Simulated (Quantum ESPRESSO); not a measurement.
## LaFeAsO: band-structure run (part 1 of 3)

- system: LaFeAsO (P4/nmm, 8 atoms in the cell)
- method: Kohn-Sham DFT of a periodic cell, LDA, GBRV 1.5 LDA, spin-polarised (Quantum ESPRESSO 7.5)

The structure derives from an entry of the Crystallography Open Database.

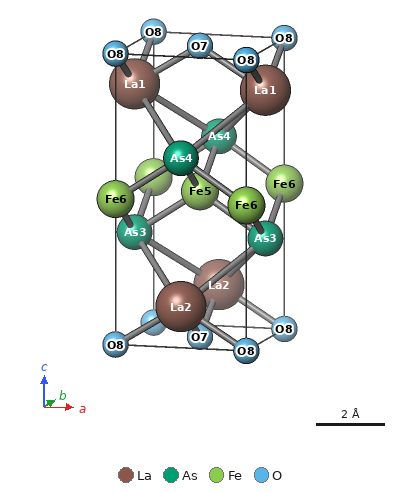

**Figure 1.** The structure (ball-and-stick view of the cell of the calculation, seen slightly off an axis; atoms are numbered from 1 in the order of the input). An atom can appear more than once, as a periodic image.

**Input file**
```
&CONTROL
  calculation = 'scf'
  prefix = 'pwscf'
  outdir = './tmp'
  pseudo_dir = './pseudo'
  tprnfor = .true.
  tstress = .true.
  disk_io = 'low'
/
&SYSTEM
  ibrav = 0
  celldm(1) = 8
  nat = 8
  ntyp = 4
  ecutwfc = 56
  ecutrho = 448
  nbnd = 53
  occupations = 'smearing'
  smearing = 'fd'
  degauss = 0.00367493
  nspin = 2
  starting_magnetization(1) = 0
  starting_magnetization(2) = 0
  starting_magnetization(3) = 0.1875
  starting_magnetization(4) = 0
/
&ELECTRONS
  conv_thr = 1.6d-09
  electron_maxstep = 120
  mixing_beta = 0.3
/
ATOMIC_SPECIES
La   138.9055 la_lda_v1.uspp.F.UPF
As    74.9216 as_lda_v1.uspp.F.UPF
Fe    55.8450 fe_lda_v1.5.uspp.F.UPF
O     15.9990 o_lda_v1.2.uspp.F.UPF
CELL_PARAMETERS alat
  0.9532085653108   0.0000000000000   0.0000000000000
  0.0000000000000   0.9532085653108   0.0000000000000
  0.0000000000000   0.0000000000000   2.0647383853427
ATOMIC_POSITIONS crystal
La     0.0000000000    0.5000000000    0.8584600000
La     0.5000000000    0.0000000000    0.1415400000
As     0.0000000000    0.5000000000    0.3488000000
As     0.5000000000    0.0000000000    0.6512000000
Fe     0.5000000000    0.5000000000    0.5000000000
Fe     0.0000000000    0.0000000000    0.5000000000
O      0.5000000000    0.5000000000    0.0000000000
O      0.0000000000    0.0000000000    0.0000000000
K_POINTS automatic
7 7 3 0 0 0
```

**File bands.in**
```
&CONTROL
  calculation = 'bands'
  prefix = 'pwscf'
  outdir = './tmp'
  pseudo_dir = './pseudo'
  disk_io = 'low'
  verbosity = 'high'
/
&SYSTEM
  ibrav = 0
  celldm(1) = 8
  nat = 8
  ntyp = 4
  ecutwfc = 56
  ecutrho = 448
  nbnd = 53
  occupations = 'smearing'
  smearing = 'fd'
  degauss = 0.00367493
  nspin = 2
  starting_magnetization(1) = 0
  starting_magnetization(2) = 0
  starting_magnetization(3) = 0.1875
  starting_magnetization(4) = 0
/
&ELECTRONS
  conv_thr = 1d-08
  electron_maxstep = 120
  mixing_beta = 0.3
  diago_full_acc = .true.
  startingwfc = 'random'
/
ATOMIC_SPECIES
La   138.9055 la_lda_v1.uspp.F.UPF
As    74.9216 as_lda_v1.uspp.F.UPF
Fe    55.8450 fe_lda_v1.5.uspp.F.UPF
O     15.9990 o_lda_v1.2.uspp.F.UPF
CELL_PARAMETERS alat
  0.9532085653108   0.0000000000000   0.0000000000000
  0.0000000000000   0.9532085653108   0.0000000000000
  0.0000000000000   0.0000000000000   2.0647383853427
ATOMIC_POSITIONS crystal
La     0.0000000000    0.5000000000    0.8584600000
La     0.5000000000    0.0000000000    0.1415400000
As     0.0000000000    0.5000000000    0.3488000000
As     0.5000000000    0.0000000000    0.6512000000
Fe     0.5000000000    0.5000000000    0.5000000000
Fe     0.0000000000    0.0000000000    0.5000000000
O      0.5000000000    0.5000000000    0.0000000000
O      0.0000000000    0.0000000000    0.0000000000
K_POINTS crystal
60
 0.0000000000  0.0000000000  0.0000000000 1
 0.0000000000  0.0833333333  0.0000000000 1
 0.0000000000  0.1666666667  0.0000000000 1
 0.0000000000  0.2500000000  0.0000000000 1
 0.0000000000  0.3333333333  0.0000000000 1
 0.0000000000  0.4166666667  0.0000000000 1
 0.0000000000  0.5000000000  0.0000000000 1
 0.0833333333  0.5000000000  0.0000000000 1
 0.1666666667  0.5000000000  0.0000000000 1
 0.2500000000  0.5000000000  0.0000000000 1
 0.3333333333  0.5000000000  0.0000000000 1
 0.4166666667  0.5000000000  0.0000000000 1
 0.5000000000  0.5000000000  0.0000000000 1
 0.4500000000  0.4500000000  0.0000000000 1
 0.4000000000  0.4000000000  0.0000000000 1
 0.3500000000  0.3500000000  0.0000000000 1
 0.3000000000  0.3000000000  0.0000000000 1
 0.2500000000  0.2500000000  0.0000000000 1
 0.2000000000  0.2000000000  0.0000000000 1
 0.1500000000  0.1500000000  0.0000000000 1
 0.1000000000  0.1000000000  0.0000000000 1
 0.0500000000  0.0500000000  0.0000000000 1
 0.0000000000  0.0000000000  0.0000000000 1
 0.0000000000  0.0000000000  0.1666666667 1
 0.0000000000  0.0000000000  0.3333333333 1
 0.0000000000  0.0000000000  0.5000000000 1
 0.0000000000  0.0714285714  0.5000000000 1
 0.0000000000  0.1428571429  0.5000000000 1
 0.0000000000  0.2142857143  0.5000000000 1
 0.0000000000  0.2857142857  0.5000000000 1
 0.0000000000  0.3571428571  0.5000000000 1
 0.0000000000  0.4285714286  0.5000000000 1
 0.0000000000  0.5000000000  0.5000000000 1
 0.0714285714  0.5000000000  0.5000000000 1
 0.1428571429  0.5000000000  0.5000000000 1
 0.2142857143  0.5000000000  0.5000000000 1
 0.2857142857  0.5000000000  0.5000000000 1
 0.3571428571  0.5000000000  0.5000000000 1
 0.4285714286  0.5000000000  0.5000000000 1
 0.5000000000  0.5000000000  0.5000000000 1
 0.4583333333  0.4583333333  0.5000000000 1
 0.4166666667  0.4166666667  0.5000000000 1
 0.3750000000  0.3750000000  0.5000000000 1
 0.3333333333  0.3333333333  0.5000000000 1
 0.2916666667  0.2916666667  0.5000000000 1
 0.2500000000  0.2500000000  0.5000000000 1
 0.2083333333  0.2083333333  0.5000000000 1
 0.1666666667  0.1666666667  0.5000000000 1
 0.1250000000  0.1250000000  0.5000000000 1
 0.0833333333  0.0833333333  0.5000000000 1
 0.0416666667  0.0416666667  0.5000000000 1
 0.0000000000  0.0000000000  0.5000000000 1
 0.0000000000  0.5000000000  0.0000000000 1
 0.0000000000  0.5000000000  0.1666666667 1
 0.0000000000  0.5000000000  0.3333333333 1
 0.0000000000  0.5000000000  0.5000000000 1
 0.5000000000  0.5000000000  0.0000000000 1
 0.5000000000  0.5000000000  0.1666666667 1
 0.5000000000  0.5000000000  0.3333333333 1
 0.5000000000  0.5000000000  0.5000000000 1
```

Launched with:
```bash
OMP_NUM_THREADS=1 mpirun -n 2 pw.x -nk 2 -in pw.in > pw.out
OMP_NUM_THREADS=1 mpirun -n 2 pw.x -nk 2 -in bands.in > bands.out
```

**The program's output**
```
This program is part of the open-source Quantum ESPRESSO suite
     for quantum simulation of materials; please cite
         "P. Giannozzi et al., J. Phys.:Condens. Matter 21 395502 (2009);
         "P. Giannozzi et al., J. Phys.:Condens. Matter 29 465901 (2017);
         "P. Giannozzi et al., J. Chem. Phys. 152 154105 (2020);
          URL
     in publications or presentations arising from this work. More details at

     Message from routine setup:
     using ibrav=0 with symmetry is DISCOURAGED, use correct ibrav instead

     K-points division:     npool     =       2
     Subspace diagonalization in iterative solution of the eigenvalue problem:
     a serial algorithm will be used

     G-vector sticks info
     --------------------
     sticks:   dense  smooth     PW     G-vecs:    dense   smooth      PW
     Sum        2077    1041    293               153779    54455    8295

     Using Slab Decomposition

     bravais-lattice index     =            0
     lattice parameter (alat)  =       8.0000  a.u.
     unit-cell volume          =     960.5298 (a.u.)^3
     number of atoms/cell      =            8
     number of atomic types    =            4
     number of electrons       =        76.00
     number of Kohn-Sham states=           53
     kinetic-energy cutoff     =      56.0000  Ry
     charge density cutoff     =     448.0000  Ry
     scf convergence threshold =      1.6E-09
     mixing beta               =       0.3000
     number of iterations used =            8  plain     mixing
     Exchange-correlation= SLA  PZ   NOGX NOGC
                           (   1   1   0   0   0   0   0)

     celldm(1)=   8.000000  celldm(2)=   0.000000  celldm(3)=   0.000000
     celldm(4)=   0.000000  celldm(5)=   0.000000  celldm(6)=   0.000000

     crystal axes: (cart. coord. in units of alat)
               a(1) = (   0.953209   0.000000   0.000000 )
               a(2) = (   0.000000   0.953209   0.000000 )
               a(3) = (   0.000000   0.000000   2.064738 )

     reciprocal axes: (cart. coord. in units 2 pi/alat)
               b(1) = (  1.049088  0.000000  0.000000 )
               b(2) = (  0.000000  1.049088  0.000000 )
               b(3) = (  0.000000  0.000000  0.484323 )

     PseudoPot. # 1 for La read from file:
     la_lda_v1.uspp.F.UPF
     Pseudo is Ultrasoft + core correction, Zval = 11.0
     Generated by new atomic code, or converted to UPF format
     Using radial grid of  995 points,  8 beta functions with:
                l(1) =   0
                l(2) =   0
                l(3) =   1
                l(4) =   1
                l(5) =   2
                l(6) =   2
                l(7) =   3
                l(8) =   3
     Q(r) pseudized with  8 coefficients,  rinner =    1.700   1.700   1.700
                                                       1.700   1.700   1.700
                                                       1.700

     PseudoPot. # 2 for As read from file:
     as_lda_v1.uspp.F.UPF
     Pseudo is Ultrasoft + core correction, Zval =  5.0
     Generated by new atomic code, or converted to UPF format
     Using radial grid of  875 points,  6 beta functions with:
                l(1) =   0
                l(2) =   0
                l(3) =   1
                l(4) =   1
                l(5) =   2
                l(6) =   2
     Q(r) pseudized with  8 coefficients,  rinner =    1.300   1.300   1.300
                                                       1.300   1.300

     PseudoPot. # 3 for Fe read from file:
     fe_lda_v1.5.uspp.F.UPF
     Pseudo is Ultrasoft + core correction, Zval = 16.0
     Generated by new atomic code, or converted to UPF format
     Using radial grid of  861 points,  6 beta functions with:
                l(1) =   0
                l(2) =   0
                l(3) =   1
                l(4) =   1
                l(5) =   2
                l(6) =   2
     Q(r) pseudized with  8 coefficients,  rinner =    1.000   1.000   1.000
                                                       1.000   1.000

     PseudoPot. # 4 for O  read from file:
     o_lda_v1.2.uspp.F.UPF
     Pseudo is Ultrasoft + core correction, Zval =  6.0
     Generated by new atomic code, or converted to UPF format
     Using radial grid of  737 points,  5 beta functions with:
                l(1) =   0
                l(2) =   0
                l(3) =   1
                l(4) =   1
                l(5) =   2
     Q(r) pseudized with  8 coefficients,  rinner =    0.900   0.900   0.900
                                                       0.900   0.900

     atomic species   valence    mass     pseudopotential
     La               11.00   138.90550     La( 1.00)
     As                5.00    74.92160     As( 1.00)
     Fe               16.00    55.84500     Fe( 1.00)
     O                 6.00    15.99900     O ( 1.00)

     Starting magnetic structure
     atomic species   magnetization
     La              0.000
     As              0.000
     Fe              0.188
     O               0.000

     16 Sym. Ops., with inversion, found ( 8 have fractional translation)

   Cartesian axes

     site n.     atom                  positions (alat units)
         1        La     tau(   1) = (   0.0000000   0.4766043   1.7724953  )
         2        La     tau(   2) = (   0.4766043   0.0000000   0.2922431  )
         3        As     tau(   3) = (   0.0000000   0.4766043   0.7201807  )
         4        As     tau(   4) = (   0.4766043   0.0000000   1.3445576  )
         5        Fe     tau(   5) = (   0.4766043   0.4766043   1.0323692  )
         6        Fe     tau(   6) = (   0.0000000   0.0000000   1.0323692  )
         7        O      tau(   7) = (   0.4766043   0.4766043   0.0000000  )
         8        O      tau(   8) = (   0.0000000   0.0000000   0.0000000  )

     number of k points=    20  Fermi-Dirac smearing, width (Ry)=  0.0037
                       cart. coord. in units 2pi/alat
        k(    1) = (   0.0000000   0.0000000   0.0000000), wk =   0.0068027
        k(    2) = (   0.0000000   0.0000000   0.1614410), wk =   0.0136054
        k(    3) = (   0.0000000   0.1498698   0.0000000), wk =   0.0272109
        k(    4) = (   0.0000000   0.1498698   0.1614410), wk =   0.0544218
        k(    5) = (   0.0000000   0.2997395   0.0000000), wk =   0.0272109
        k(    6) = (   0.0000000   0.2997395   0.1614410), wk =   0.0544218
        k(    7) = (   0.0000000   0.4496093   0.0000000), wk =   0.0272109
        k(    8) = (   0.0000000   0.4496093   0.1614410), wk =   0.0544218
        k(    9) = (   0.1498698   0.1498698   0.0000000), wk =   0.0272109
        k(   10) = (   0.1498698   0.1498698   0.1614410), wk =   0.0544218
        k(   11) = (   0.1498698   0.2997395   0.0000000), wk =   0.0544218
        k(   12) = (   0.1498698   0.2997395   0.1614410), wk =   0.1088435
        k(   13) = (   0.1498698   0.4496093   0.0000000), wk =   0.0544218
        k(   14) = (   0.1498698   0.4496093   0.1614410), wk =   0.1088435
        k(   15) = (   0.2997395   0.2997395   0.0000000), wk =   0.0272109
        k(   16) = (   0.2997395   0.2997395   0.1614410), wk =   0.0544218
        k(   17) = (   0.2997395   0.4496093   0.0000000), wk =   0.0544218
        k(   18) = (   0.2997395   0.4496093   0.1614410), wk =   0.1088435
        k(   19) = (   0.4496093   0.4496093   0.0000000), wk =   0.0272109
        k(   20) = (   0.4496093   0.4496093   0.1614410), wk =   0.0544218

     Dense  grid:   153779 G-vectors     FFT dimensions: (  54,  54, 120)

     Smooth grid:    54455 G-vectors     FFT dimensions: (  40,  40,  80)

     Check: negative core charge=   -0.000007
     Generating pointlists ...
     new r_m :   0.2306 (alat units)  1.8449 (a.u.) for type    1
     new r_m :   0.2350 (alat units)  1.8802 (a.u.) for type    2
     new r_m :   0.2350 (alat units)  1.8802 (a.u.) for type    3
     new r_m :   0.2306 (alat units)  1.8449 (a.u.) for type    4

     Initial potential from superposition of free atoms

     starting charge      73.9423, renormalised to      76.0000

     negative rho (up, down):  8.520E-02 8.520E-02
     Starting wfcs are   82 randomized atomic wfcs

     Self-consistent Calculation

     iteration #  1     ecut=    56.00 Ry     beta= 0.30
     Davidson diagonalization with overlap
     ethr =  1.00E-02,  avg # of iterations =  3.0

     negative rho (up, down):  8.279E-02 8.282E-02

     total energy              =    -827.44525400 Ry
     estimated scf accuracy    <      50.54105981 Ry

     total magnetization       =     0.96 Bohr mag/cell
     absolute magnetization    =     1.21 Bohr mag/cell

     iteration #  2     ecut=    56.00 Ry     beta= 0.30
     Davidson diagonalization with overlap
     ethr =  1.00E-02,  avg # of iterations =  7.0

     negative rho (up, down):  9.470E-04 1.499E-03

     total energy              =    -833.01112432 Ry
     estimated scf accuracy    <     447.30617548 Ry

     total magnetization       =     0.34 Bohr mag/cell
     absolute magnetization    =     0.45 Bohr mag/cell

     iteration #  3     ecut=    56.00 Ry     beta= 0.30
     Davidson diagonalization with overlap
     ethr =  1.00E-02,  avg # of iterations =  8.8

     negative rho (up, down):  1.152E-02 1.278E-02

     total energy              =    -849.28168755 Ry
     estimated scf accuracy    <      29.97575634 Ry

     total magnetization       =     1.58 Bohr mag/cell
     absolute magnetization    =     2.30 Bohr mag/cell

     iteration #  4     ecut=    56.00 Ry     beta= 0.30
     Davidson diagonalization with overlap
     ethr =  1.00E-02,  avg # of iterations =  4.2

     negative rho (up, down):  1.425E-02 1.567E-02

     total energy              =    -850.24641048 Ry
     estimated scf accuracy    <       3.79949097 Ry

     total magnetization       =     2.38 Bohr mag/cell
     absolute magnetization    =     2.70 Bohr mag/cell

     iteration #  5     ecut=    56.00 Ry     beta= 0.30
     Davidson diagonalization with overlap
     ethr =  5.00E-03,  avg # of iterations =  3.1

     negative rho (up, down):  2.809E-02 2.960E-02

     total energy              =    -849.85168815 Ry
     estimated scf accuracy    <       2.21971340 Ry

     total magnetization       =     2.59 Bohr mag/cell
     absolute magnetization    =     3.01 Bohr mag/cell

     iteration #  6     ecut=    56.00 Ry     beta= 0.30
     Davidson diagonalization with overlap
     ethr =  2.92E-03,  avg # of iterations =  4.9

     negative rho (up, down):  4.634E-02 4.732E-02

     total energy              =    -849.87605904 Ry
     estimated scf accuracy    <       0.62281792 Ry

     total magnetization       =     3.00 Bohr mag/cell
     absolute magnetization    =     3.49 Bohr mag/cell

     iteration #  7     ecut=    56.00 Ry     beta= 0.30
     Davidson diagonalization with overlap
     ethr =  8.19E-04,  avg # of iterations =  7.2

     negative rho (up, down):  5.189E-02 5.219E-02

     total energy              =    -849.98785939 Ry
     estimated scf accuracy    <       0.09492513 Ry

     total magnetization       =     2.56 Bohr mag/cell
     absolute magnetization    =     3.28 Bohr mag/cell

     iteration #  8     ecut=    56.00 Ry     beta= 0.30
     Davidson diagonalization with overlap
     ethr =  1.25E-04,  avg # of iterations =  7.0

     negative rho (up, down):  6.083E-02 6.015E-02

     total energy              =    -849.98132021 Ry
     estimated scf accuracy    <       0.08408362 Ry

     total magnetization       =     2.45 Bohr mag/cell
     absolute magnetization    =     3.19 Bohr mag/cell

     iteration #  9     ecut=    56.00 Ry     beta= 0.30
     Davidson diagonalization with overlap
     ethr =  1.11E-04,  avg # of iterations =  4.3

     negative rho (up, down):  6.313E-02 6.200E-02

     total energy              =    -849.99227537 Ry
     estimated scf accuracy    <       0.00864944 Ry

     total magnetization       =     2.30 Bohr mag/cell
     absolute magnetization    =     3.01 Bohr mag/cell

     iteration # 10     ecut=    56.00 Ry     beta= 0.30
     Davidson diagonalization with overlap
     c_bands:  1 eigenvalues not converged
     c_bands:  4 eigenvalues not converged
     c_bands:  1 eigenvalues not converged
     c_bands:  1 eigenvalues not converged
     c_bands:  1 eigenvalues not converged
     c_bands:  2 eigenvalues not converged
     c_bands:  1 eigenvalues not converged
     c_bands:  1 eigenvalues not converged
     c_bands:  1 eigenvalues not converged
     ethr =  1.14E-05,  avg # of iterations = 17.0

     negative rho (up, down):  5.755E-02 5.716E-02

     total energy              =    -849.98421088 Ry
     estimated scf accuracy    <       0.03282100 Ry

     total magnetization       =     1.97 Bohr mag/cell
     absolute magnetization    =     2.76 Bohr mag/cell

     iteration # 11     ecut=    56.00 Ry     beta= 0.30
     Davidson diagonalization with overlap
     ethr =  1.14E-05,  avg # of iterations =  6.2

     negative rho (up, down):  5.646E-02 5.634E-02

     total energy              =    -849.98439822 Ry
     estimated scf accuracy    <       0.01168677 Ry

     total magnetization       =     2.68 Bohr mag/cell
     absolute magnetization    =     3.31 Bohr mag/cell

     iteration # 12     ecut=    56.00 Ry     beta= 0.30
     Davidson diagonalization with overlap
     ethr =  1.14E-05,  avg # of iterations =  5.9

     negative rho (up, down):  6.347E-02 6.356E-02

     total energy              =    -849.97970195 Ry
     estimated scf accuracy    <       0.00213174 Ry

     total magnetization       =     2.89 Bohr mag/cell
     absolute magnetization    =     3.49 Bohr mag/cell

     iteration # 13     ecut=    56.00 Ry     beta= 0.30
     Davidson diagonalization with overlap
     c_bands:  2 eigenvalues not converged
     ethr =  2.80E-06,  avg # of iterations =  9.5

     negative rho (up, down):  6.337E-02 6.357E-02

     total energy              =    -849.98506520 Ry
     estimated scf accuracy    <       0.01531958 Ry

     total magnetization       =     3.62 Bohr mag/cell
     absolute magnetization    =     4.13 Bohr mag/cell

     iteration # 14     ecut=    56.00 Ry     beta= 0.30
     Davidson diagonalization with overlap
     ethr =  2.80E-06,  avg # of iterations =  1.4

     negative rho (up, down):  6.173E-02 6.127E-02

     total energy              =    -849.98324257 Ry
     estimated scf accuracy    <       0.01505755 Ry

     total magnetization       =     3.70 Bohr mag/cell
     absolute magnetization    =     4.19 Bohr mag/cell
```

Cost: the LDA band structure behind this (8 atoms in its input) took 32 min (wall time) on 2 MPI ranks of Arm Neoverse V2. The host was shared, so the time is rough.
